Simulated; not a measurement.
# CuGaSe₂: reflectivity and absorption

CuGaSe₂ (space group I4̄2d, No. 122), a = 5.619 Å and c = 11.026 Å. The response was computed with r²SCAN, for independent particles, on a mesh of 6 × 6 × 6 k-points, with Gaussian lines of 0.25 eV full width. The curves follow from the dielectric function for the field across the optic axis.

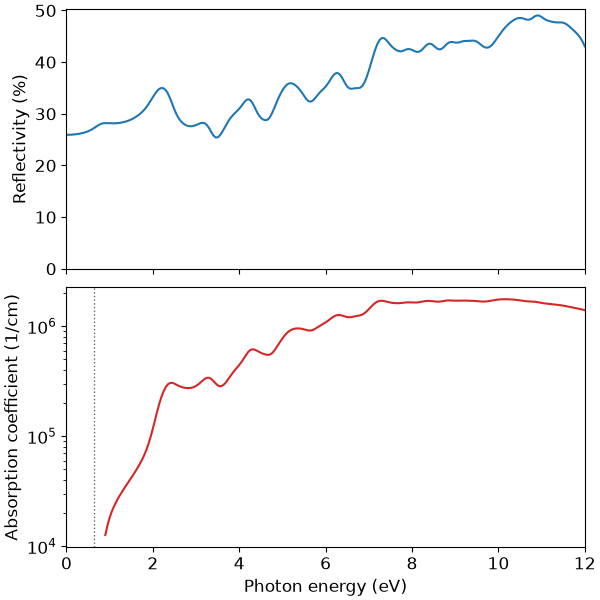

At normal incidence a surface in air reflects 25.9 % of light far below the gap, as long as the ions hold still. The dotted line marks the smallest vertical gap on the mesh, 0.63 eV. The absorption curve is drawn from 0.9 eV on, since nearer the gap the width of the lines shapes it. At 2.0 eV the coefficient is 120000 per cm, so the intensity falls to 1/e within 85.3 nm.

Small bumps, above all near the onset, can be left over from the k-mesh. The attraction between electron and hole is left out; it would move strength to lower energies. Local fields are left out too. Since r²SCAN tends to underestimate gaps, a measured spectrum probably starts at higher energy, and what the run absorbs below the true gap is an error of the functional.

Run time: 4.3 min on 4 threads of Intel Xeon Platinum 8488C (Sapphire Rapids), shared host (SCF and optical response, r2SCAN, GaCuSe2, 8 atoms, k-mesh 6×6×6, cutoff 500 eV, dense mesh 6×6×6).
